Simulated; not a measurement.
# ZrSe₂: Seebeck coefficient, conductivity and power factor with holes

ZrSe₂, trigonal, space group P3̄m1 (No. 164), with a = 3.798 Å and c = 6.192 Å, at 300 K. The bands were computed in the unnamed code with r²SCAN on 18 × 18 × 8 k-points. The curves assume rigid bands and one relaxation time τ for all carriers. The cell is the measured one.

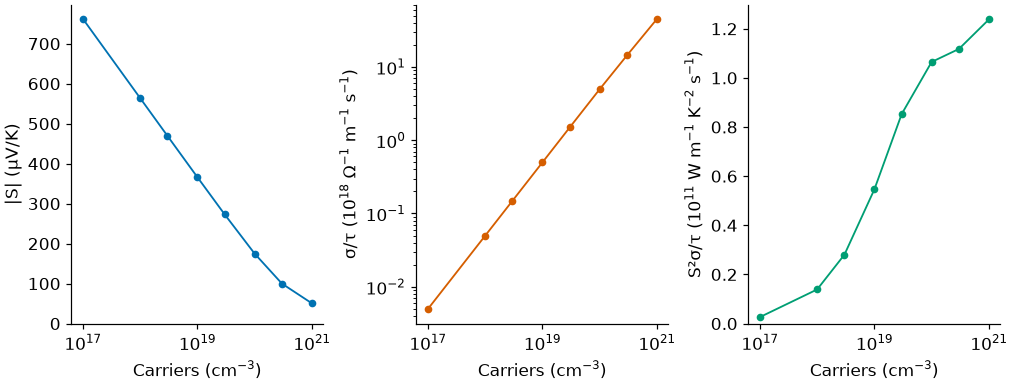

More holes conduct better but lower |S|; S²σ weighs the two. Here S²σ/τ still rises at 10²¹ cm⁻³, the heaviest doping shown, where |S| is 51 µV/K. To turn this into a power factor one needs τ, which these bands don't give: with τ = 10 fs it would be 12 µW cm⁻¹ K⁻². Whether the crystal can be doped that far is another question. Spin–orbit coupling is left out; it would split the bands at the edges, which can change the curves for holes most.

Wall times in the study that this comes from, which may hold more runs than are used here (unnamed code, r2SCAN, ZrSe2, 3 atoms, k-mesh 12×12×6, cutoff 500 eV), all on 4 threads of AMD EPYC 9R14 (Zen 4), shared host:

| run | dense mesh | wall time |
| --- | --- | --- |
| SCF | – | 3.7 s |
| SCF, dense-mesh levels and bands, from a saved state | 18×18×8 | 7.2 s |
| SCF and states at listed k-points, from a saved state | – | 5 s |
